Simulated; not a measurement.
# Geometry relaxation, with input and output: HBr

The run: geometry relaxation of HBr. Method and program: RKS PBE0-D4/def2-TZVP.

Figures and captions count atoms from 1; the log counts them from 0 in places.

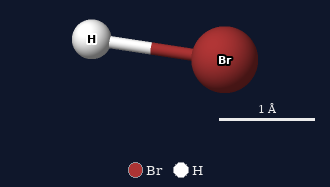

*The starting structure (ball-and-stick view, seen at an oblique angle).*

Bond lengths as drawn: Br–H 1.43 Å.

### Input
```yaml
crystal:
  periodic: [false, false, false]
  atoms:
    - {symbol: Br, position_ang: [-1.379098, -1.785458, 2.003702]}
    - {symbol: H, position_ang: [-0.653544, -0.956008, 1.086168]}
basis:
  gaussian: {orbitals: def2-TZVP}
hamiltonian: {xc: pbe0, dispersion: d4}
relax: {f_tol: 0.005, max_steps: 200}
```

Launch command:
```bash
dft run in.yaml --threads 4 --pin off --events-out ev --progress --plain --max-ram 9574MiB
```

### Log
```
Functional definition: PBE0
  name "PBE0"
  cite "Adamo & Barone, J. Chem. Phys. 110, 6158 (1999) doi:10.1063/1.478522"
  cite "Perdew, Burke & Ernzerhof, Phys. Rev. Lett. 77, 3865 (1996) doi:10.1103/PhysRevLett.77.3865"
  parent pbe
  parameter a = 0.25
  parameter kappa = 0.804
  parameter beta = 0.06672455060314922
  exchange = (1 - a)*pbe_x(kappa = kappa, mu = beta*pi^2/3) + a*exact_x
  correlation = pbe_c(beta = beta)
457 factors; their error is unknown
mean field evaluation 1: about -70054.0266 eV, gradient 6.5e0 eV
mean field evaluation 2: about -70054.0913 eV, gradient 3.6e0 eV
mean field evaluation 4: about -70054.1304 eV, gradient 6.9e-2 eV
mean field evaluation 8: about -70054.5705 eV, gradient 4.2e-3 eV
mean field -70054.57048199 eV, -2574.4579805197 hartree, gradient 2.3e-5 eV, S^2 0.000000; 0 other end points of the search recorded, 0 dependent functions left out
the calculation of the forces begins
reference -70054.57049928 eV, -2574.4579811551 hartree; 18, 18 occupied and 36, 36 virtual orbitals, 457 factors
relax step   1: F+E_penalty+E_count = -70054.57600575 eV  Δ(F+E_penalty+E_count) = +0.000e0 eV  max|allowed force component| = 2.164e-1 eV/Å  Δτ_max = 0.0000 Å  (23 SCF iters, accepted)
these checks for a lower state are left out or cut short: starts, cluster_reference, orbital_swaps, neighbouring_geometries, increment
457 factors; their error is unknown
mean field evaluation 16: about -70054.1321 eV, gradient 5.1e-4 eV
mean field -70054.57271722 eV, -2574.4580626630 hartree, gradient 9.2e-6 eV, S^2 0.000000; 0 other end points of the search recorded, 0 dependent functions left out
the calculation of the forces begins
reference -70054.57273450 eV, -2574.4580632980 hartree; 18, 18 occupied and 36, 36 virtual orbitals, 457 factors
relax step   2: F+E_penalty+E_count = -70054.57823728 eV  Δ(F+E_penalty+E_count) = -2.232e-3 eV  max|allowed force component| = 3.686e-2 eV/Å  Δτ_max = 0.0056 Å  (28 SCF iters, accepted)
these checks for a lower state are left out or cut short: starts, cluster_reference, orbital_swaps, neighbouring_geometries, increment
457 factors; their error is unknown
mean field -70054.57278216 eV, -2574.4580650494 hartree, gradient 9.1e-6 eV, S^2 0.000000; 0 other end points of the search recorded, 0 dependent functions left out
the calculation of the forces begins
reference -70054.57279944 eV, -2574.4580656843 hartree; 18, 18 occupied and 36, 36 virtual orbitals, 457 factors
relax step   3: F+E_penalty+E_count = -70054.57830147 eV  Δ(F+E_penalty+E_count) = -6.419e-5 eV  max|allowed force component| = 4.199e-4 eV/Å  Δτ_max = 0.0011 Å  (29 SCF iters, accepted)
457 factors; their error is unknown
mean field evaluation 32: about -70054.1322 eV, gradient 1.2e-4 eV
```

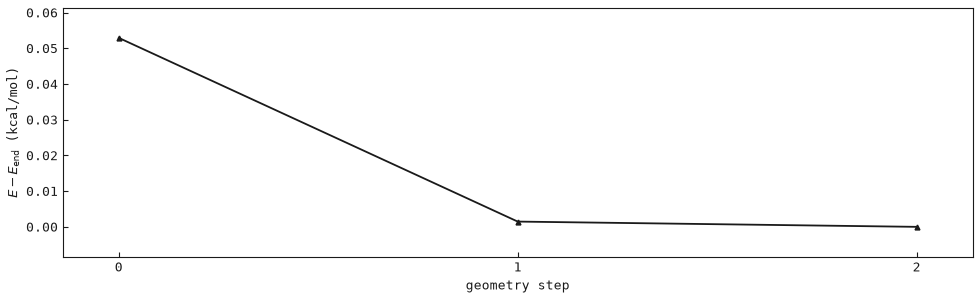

*Progress of the relaxation, step by step (the first geometry is step 0 here and step 1 in the log).*

The largest moves after the best rigid fit, 0.007 Å, are those of Br1 and H2. By element the largest moves are Br 0.007 Å, H 0.007 Å. Distances before and after: Br1–H2 1.434 → 1.421 Å. Over 2 geometry steps the energy falls by 0.05 kcal/mol. The largest force component goes from 0.22 to 0.00042 eV/Å. (Atoms are counted from 1 in the order of the input.)

```
mean field -70054.57278216 eV, -2574.4580650494 hartree, gradient 9.1e-6 eV, S^2 0.000000; 1 other end points of the search recorded, 0 dependent functions left out
the calculation of the forces begins
reference -70054.57279944 eV, -2574.4580656843 hartree; 18, 18 occupied and 36, 36 virtual orbitals, 457 factors
Total energy: -70054.57831875 eV, -2574.4582685153 hartree
Atom 0 at    -1.375695    -1.781567     1.999398 Å, force    -0.000332    -0.000380     0.000420 eV/Å
Atom 1 at    -0.656947    -0.959899     1.090472 Å, force     0.000332     0.000380    -0.000420 eV/Å
Dipole moment:     0.100353     0.114723    -0.126906 e Å
```

### Trajectory as extended XYZ (Å, eV, eV/Å), 3 frames, from step=1 to step=3
```
2
Properties=species:S:1:pos:R:3:forces:R:3 step=1 energy=-70054.57601
Br   -1.3791   -1.7855    2.0037    0.1711   0.1956  -0.2164
H    -0.6535   -0.9560    1.0862   -0.1711  -0.1956   0.2164
2
Properties=species:S:1:pos:R:3:forces:R:3 step=2 energy=-70054.57824
Br   -1.3763   -1.7822    2.0001    0.0292   0.0333  -0.0369
H    -0.6564   -0.9592    1.0898   -0.0292  -0.0333   0.0369
2
Properties=species:S:1:pos:R:3:forces:R:3 step=3 energy=-70054.57830
Br   -1.3757   -1.7816    1.9994   -0.0003  -0.0004   0.0004
H    -0.6569   -0.9599    1.0905    0.0003   0.0004  -0.0004
```

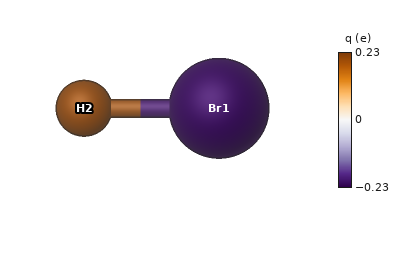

*Mulliken charges, as the colour of each atom (ball-and-stick view, seen at a tilt; atoms are numbered from 1 in the order of the input; Mulliken charges depend strongly on the basis).*

By element: Br −0.22 and H +0.22 e.

### Summary

| quantity | value |
| --- | --- |
| outcome | converged |
| total energy | −70054.5783 eV |
| mean-field energy | −70054.5728 eV |
| dispersion energy | −0.0055 eV |
| SCF solution under orbital rotations | stable |
| largest force (length of the vector) at the end | 0.001 eV/Å |
| dipole moment | 0.95 D |
| hardware | 4 threads of Intel Xeon @ 2.50GHz, 63 GiB of memory available, shared host |
| wall time | 1.3 s (CPU time 3.7 s) |
| peak memory | 0.42 GiB |
